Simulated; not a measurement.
# Tl2MoO4 with one Tl vacancy: molecular dynamics, part 2 of 2

The plan is to see whether any ions leave their sites. Runs: 160 steps of 1 fs under a Langevin thermostat at 1200 K; 190 steps of 1 fs under a Langevin thermostat at 1920 K. Host space group P-3m1.

DFT LDA, plane waves, PAW, scalar-relativistic, no spin polarisation.

## 8. What the atoms did

One step in 8; energies are changes from step 0; msd is the mean square displacement from the start, the centre of mass held:

```tsv
time (fs)	T (K)	potential energy change (meV/atom)	msd O (Å²)	msd Tl (Å²)	msd Mo (Å²)
0.0	1772	0.0	0.000	0.000	0.000
8.0	2136	-12.2	0.021	0.001	0.003
16.0	1963	-2.6	0.080	0.005	0.011
24.0	1808	-20.0	0.159	0.012	0.019
32.0	2037	-28.8	0.260	0.020	0.025
40.0	1350	9.8	0.380	0.029	0.033
48.0	1185	31.4	0.487	0.038	0.038
56.0	1467	11.2	0.574	0.047	0.043
64.0	1259	51.6	0.630	0.055	0.049
72.0	1507	29.4	0.656	0.064	0.057
80.0	1382	37.9	0.674	0.073	0.063
88.0	1196	51.1	0.708	0.080	0.063
96.0	1487	19.2	0.741	0.086	0.061
104.0	1627	-8.8	0.768	0.094	0.062
112.0	1600	7.8	0.806	0.100	0.069
120.0	1361	24.3	0.869	0.103	0.079
128.0	1188	61.0	0.942	0.107	0.087
136.0	1173	71.7	0.964	0.111	0.093
144.0	1282	66.0	0.932	0.114	0.105
152.0	1830	34.2	0.896	0.118	0.123
160.0	1817	27.6	0.860	0.125	0.141
168.0	1549	44.1	0.820	0.132	0.154
176.0	1850	26.2	0.810	0.137	0.160
184.0	1273	82.3	0.829	0.143	0.167
190.0	1354	101.3	0.851	0.146	0.172
```

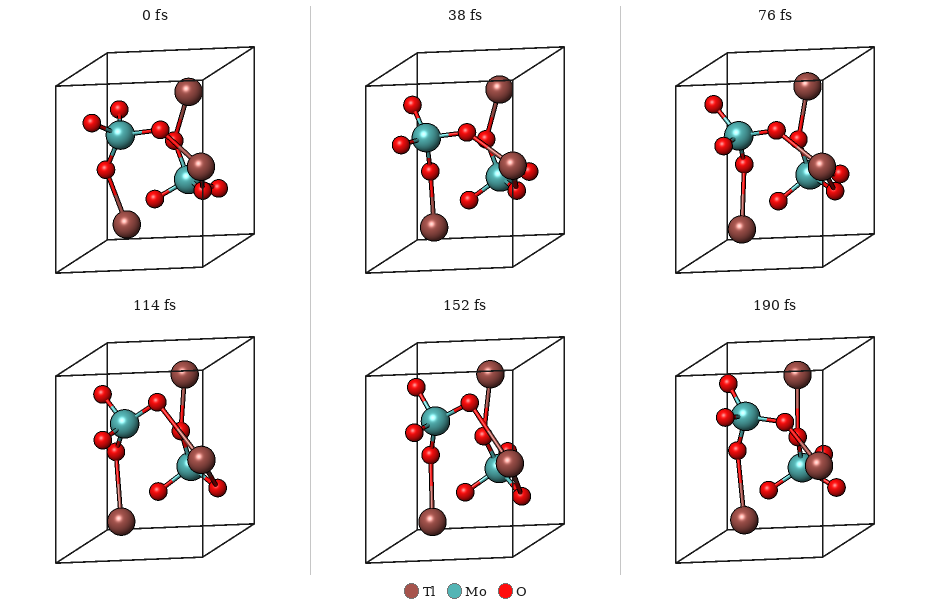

Six frames of the run, seen slightly off an axis. Each atom of the cell is drawn once. Atoms are followed across the cell's faces. Sticks are the contacts of the first frame, kept unless stretched by 40 %.

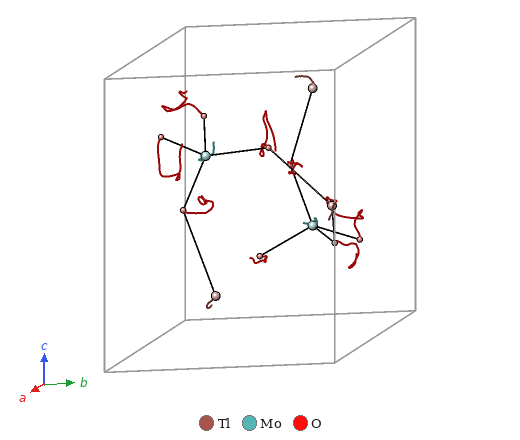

The track of every atom over the whole run, drawn from its starting place (pale balls).

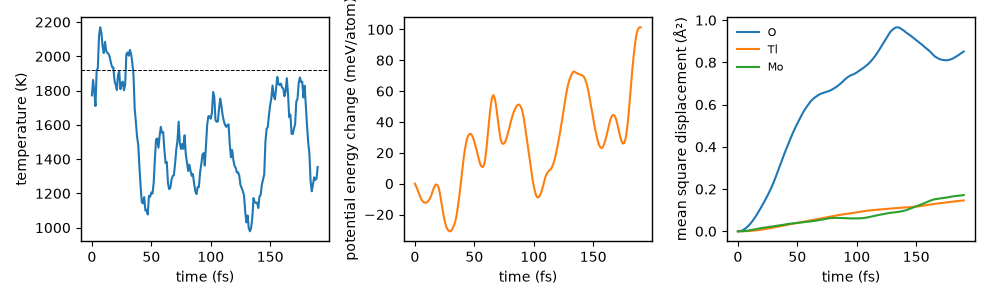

Traces against time; each panel has its own scale. The dashed line is the set temperature.

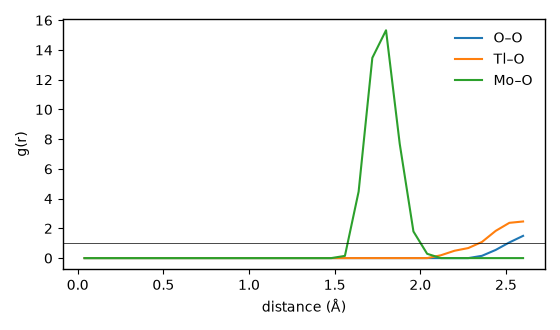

Pair distribution functions over the second half of the run, in bins of 0.08 Å, lightly smoothed, out to 2.7 Å.

First peaks of g(r) (not always the tallest), and, where a minimum follows, the mean number of second-named atoms round a first-named one up to the next minimum:

```tsv
pair	peak (Å)	height	minimum (Å)	neighbours
Mo–O	1.80	15.3	2.12	4.0
```

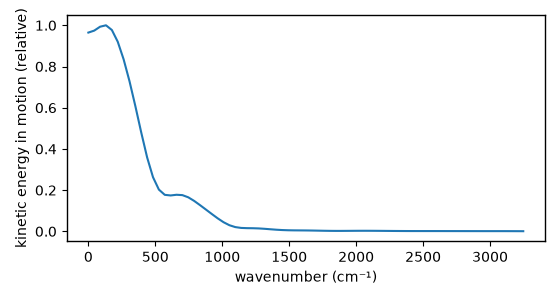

Power spectrum of the mass-weighted velocities; a run of 190 fs resolves no finer than about 350 cm⁻¹.

## 9. Frames from the trajectory

Positions (Å) and forces (eV/Å):

```xyz
13
Lattice="6.266 0.000 0.000 -3.133 5.427 0.000 0.000 0.000 8.103" Properties=species:S:1:pos:R:3:forces:R:3 pbc="T T T" time_fs=24.0 T=1808 dE=-0.2604
Tl    0.036   -0.103    4.250    0.498   -0.298   -0.590
Tl    2.884    1.774    1.254   -0.192    0.127   -0.194
Tl   -0.014    3.587    6.639   -0.024    0.068    0.364
Mo    3.265    1.608    5.177   -2.586   -2.618    3.610
Mo   -0.062    3.641    2.831    1.964   -4.486    1.187
O     2.729    1.281    3.558   -0.253    0.157   -0.263
O    -0.029    2.884    4.454    0.057    0.673   -0.311
O    -1.664    4.151    2.554   -3.024    1.768   -0.497
O     0.149    2.193    1.841    0.511    0.870   -0.241
O     1.285    4.741    2.750    1.215    1.131   -0.494
O     4.883    0.957    5.539   -0.393    0.099    0.249
O     2.089    0.767    6.381    1.904    0.781   -2.519
O     3.109    3.250    5.684    0.322    1.728   -0.301
13
Lattice="6.266 0.000 0.000 -3.133 5.427 0.000 0.000 0.000 8.103" Properties=species:S:1:pos:R:3:forces:R:3 pbc="T T T" time_fs=48.0 T=1185 dE=0.4076
Tl    0.100   -0.044    4.272    1.682   -1.712   -1.365
Tl    2.882    1.692    1.182   -0.148    0.047    0.378
Tl   -0.008    3.584    6.705    0.050   -0.396    1.204
Mo    3.226    1.505    5.170    0.127    3.565   -1.742
Mo   -0.114    3.602    2.907   -0.374    0.521   -0.854
O     2.491    1.500    3.580   -0.263   -1.116    0.415
O     0.132    3.031    4.577    0.194    0.463   -2.070
O    -1.963    4.247    2.812    3.369   -1.389   -0.700
O     0.258    2.277    1.760   -0.601    1.451    1.385
O     1.107    4.884    2.616   -1.393   -1.249    0.306
O     4.941    1.083    5.073   -1.716    1.266    1.385
O     2.537    0.395    6.328   -1.136    0.108    0.393
O     3.105    3.304    5.410    0.207   -1.559    1.264
13
Lattice="6.266 0.000 0.000 -3.133 5.427 0.000 0.000 0.000 8.103" Properties=species:S:1:pos:R:3:forces:R:3 pbc="T T T" time_fs=71.0 T=1457 dE=0.4446
Tl    0.163   -0.045    4.258   -0.605    0.132   -0.061
Tl    2.919    1.653    1.137   -0.301   -0.210    0.594
Tl    0.041    3.535    6.804    0.077   -0.735    0.372
Mo    3.058    1.534    5.192    1.064   -0.854    0.133
Mo   -0.177    3.575    2.937    4.499    0.348   -0.086
O     2.152    1.499    3.716   -0.073   -1.089   -1.114
O     0.411    3.220    4.568   -0.684   -0.131    0.124
O    -1.731    4.278    2.714   -3.164   -0.026   -0.318
O     0.322    2.332    1.795   -0.503   -0.203   -0.082
O     0.805    4.987    2.591    0.450    0.136   -0.408
O     4.799    1.467    5.131    1.260   -1.314   -0.965
O     2.609    0.234    6.373   -1.022    1.243    0.009
O     3.085    3.208    5.496   -0.997    2.702    1.801
13
Lattice="6.266 0.000 0.000 -3.133 5.427 0.000 0.000 0.000 8.103" Properties=species:S:1:pos:R:3:forces:R:3 pbc="T T T" time_fs=95.0 T=1362 dE=0.3192
Tl    0.197   -0.054    4.191   -1.093   -0.922   -0.008
Tl    2.977    1.639    1.104   -0.170    0.107    0.527
Tl    0.062    3.479    6.875    0.004   -0.144   -0.016
Mo    2.932    1.636    5.219    1.834    1.994   -0.031
Mo   -0.085    3.583    2.951   -3.475    2.213   -1.206
O     1.958    1.169    3.750    1.620    1.421    0.562
O     0.578    3.458    4.549   -0.165   -0.863    0.985
O    -1.959    4.044    2.574    1.847   -1.234    1.300
O     0.313    2.340    1.830    0.580   -0.822   -0.394
O     0.657    5.063    2.496    0.972    0.560   -1.056
O     4.711    1.486    5.035   -1.013   -0.356   -0.513
O     2.426    0.311    6.221   -0.267    0.387    0.955
O     2.941    3.341    6.007   -0.674   -2.339   -1.105
13
Lattice="6.266 0.000 0.000 -3.133 5.427 0.000 0.000 0.000 8.103" Properties=species:S:1:pos:R:3:forces:R:3 pbc="T T T" time_fs=119.0 T=1396 dE=0.2659
Tl    0.177   -0.075    4.089   -0.568    0.209   -0.056
Tl    3.041    1.658    1.051   -0.192    0.191    0.462
Tl    0.062    3.379    6.894   -0.054    0.165   -0.018
Mo    2.916    1.783    5.294   -0.582   -3.393   -0.997
Mo   -0.056    3.666    2.888    1.926   -1.865    0.158
O     2.103    1.068    3.783   -0.121    0.777   -0.158
O     0.580    3.375    4.595   -0.436    0.253   -2.159
O    -1.810    3.413    2.794   -0.867    1.292    0.375
O     0.385    2.338    1.786    0.243    0.991    1.180
O     0.752    5.097    2.200   -0.497   -0.524    0.109
O     4.603    1.379    4.910    0.028    0.412    0.942
O     2.189    0.584    6.345    0.777   -0.227    0.202
O     2.665    3.138    6.357    0.344    1.719   -0.039
13
Lattice="6.266 0.000 0.000 -3.133 5.427 0.000 0.000 0.000 8.103" Properties=species:S:1:pos:R:3:forces:R:3 pbc="T T T" time_fs=142.0 T=1191 dE=0.9025
Tl    0.156   -0.123    3.981   -0.080    0.091   -0.138
Tl    3.096    1.715    1.060   -0.013    0.078    0.630
Tl    0.099    3.276    6.906    0.113    0.152   -0.137
Mo    2.860    1.775    5.338   -0.078    0.442   -0.481
Mo    0.002    3.627    2.839   -2.886    0.380   -0.646
O     2.214    1.270    3.685   -0.554   -0.550    0.739
O     0.620    3.172    4.364    1.089    0.454    2.126
O    -1.889    3.268    3.045    1.405    1.711   -0.629
O     0.529    2.393    1.838    0.330   -2.393   -1.438
O     0.833    4.930    1.956   -0.361    0.928    0.657
O     4.523    1.394    5.035    0.971   -0.079    0.928
O     2.208    0.767    6.574   -0.257   -1.909   -0.061
O     2.647    3.205    6.451    0.322    0.696   -1.550
13
Lattice="6.266 0.000 0.000 -3.133 5.427 0.000 0.000 0.000 8.103" Properties=species:S:1:pos:R:3:forces:R:3 pbc="T T T" time_fs=166.0 T=1645 dE=0.5743
Tl    0.084   -0.196    3.874   -0.577    0.420    0.532
Tl    3.137    1.780    1.097   -0.364   -0.472    0.394
Tl    0.168    3.185    6.910   -0.369    0.235   -0.189
Mo    2.779    1.754    5.456    3.130   -1.066    0.369
Mo   -0.016    3.479    2.825    6.997   -0.152   -1.329
O     2.349    1.371    3.748    0.279   -0.715    1.008
O     0.806    3.197    4.412   -1.109    0.755   -0.992
O    -1.666    3.421    3.107   -3.760   -0.036   -0.062
O     0.621    2.145    1.768   -1.242    0.902    0.971
O     0.656    4.937    1.918   -0.965   -1.062    1.241
O     4.566    1.440    5.548   -1.480    0.141   -0.449
O     2.188    0.554    6.707    0.034    1.736   -1.408
O     2.873    3.477    5.969   -0.573   -0.685   -0.086
13
Lattice="6.266 0.000 0.000 -3.133 5.427 0.000 0.000 0.000 8.103" Properties=species:S:1:pos:R:3:forces:R:3 pbc="T T T" time_fs=190.0 T=1354 dE=1.3171
Tl    0.025   -0.236    3.808    0.174    0.012    0.628
Tl    3.157    1.841    1.165   -0.136   -0.366    0.498
Tl    0.220    3.140    6.891   -0.462    0.068   -0.139
Mo    2.832    1.778    5.581    1.200    1.557   -1.111
Mo    0.075    3.304    2.854   -5.329    2.022    0.383
O     2.494    1.285    3.978   -0.637   -1.084   -1.588
O     0.883    3.393    4.376   -0.240   -0.435    0.822
O    -1.867    3.543    3.010    2.339   -1.611   -0.212
O     0.458    1.931    1.853    0.571   -0.460   -0.628
O     0.169    4.871    2.149    1.784    0.387   -1.135
O     4.480    1.474    5.888    2.533   -0.663    0.250
O     2.051    0.716    6.727   -1.327    0.182    1.116
O     3.000    3.603    5.524   -0.471    0.391    1.115
```

On run 2: Against a set 1920 K the second half averages 1513 K with a spread of 257 K (in equilibrium 13 atoms would scatter by about 435 K, over a far longer run); 40 meV/atom has gone into potential energy, and a thermostat that acts over some 200 fs has not made it up in 190 fs. By the end 1 of 13 atoms (1 O) stand more than 1.27 Å from where they began, which a hop or a large turn of a group can both give.

## 10. Outcome

What follows sums up all 2 parts.

| quantity | value |
| --- | --- |
| run 1: length | 160 steps of 1 fs |
| run 1: temperature, first and last step | 1108 and 801 K |
| run 1: temperature, second half | mean 1263 K, from 701 to 2237 K |
| run 1: potential energy, second half | -23 meV/atom from this run's first step |
| run 1: mean square displacement, second half | O 0.390, Mo 0.055, Tl 0.022 Å² |
| run 2: length | 190 steps of 1 fs |
| run 2: temperature, first and last step | 1772 and 1354 K |
| run 2: temperature, second half | mean 1513 K, from 979 to 1880 K |
| run 2: potential energy, second half | +40 meV/atom from this run's first step |
| run 2: mean square displacement, second half | O 0.856, Tl 0.116, Mo 0.111 Å² |

What this shows: Mean temperatures of the second halves: 1263 K, 1513 K. In the last run: by the end 1 of 13 atoms (1 O) stand more than 1.27 Å from where they began, which a hop or a large turn of a group can both give. A run of 190 fs with 13 atoms shows the motion but fixes no equilibrium value. The cell holds an odd number of electrons and spin is off, so an unpaired electron is smeared over both spins. The settings are cheap ones for dynamics (low accuracy level or one k-point).

Cost: of two timed runs behind this (LDA dynamics; inputs of 13 atoms), the shorter needed 15 min of wall time and the longer 16 min, on one thread of Arm Neoverse V2. Launch command: `dft run input.yaml --threads 1 --pin off --max-ram 3072MiB --backend cpu --events-out ev --progress --plain --runs-dir out`. The hosts were shared with other jobs. The program was a development build.
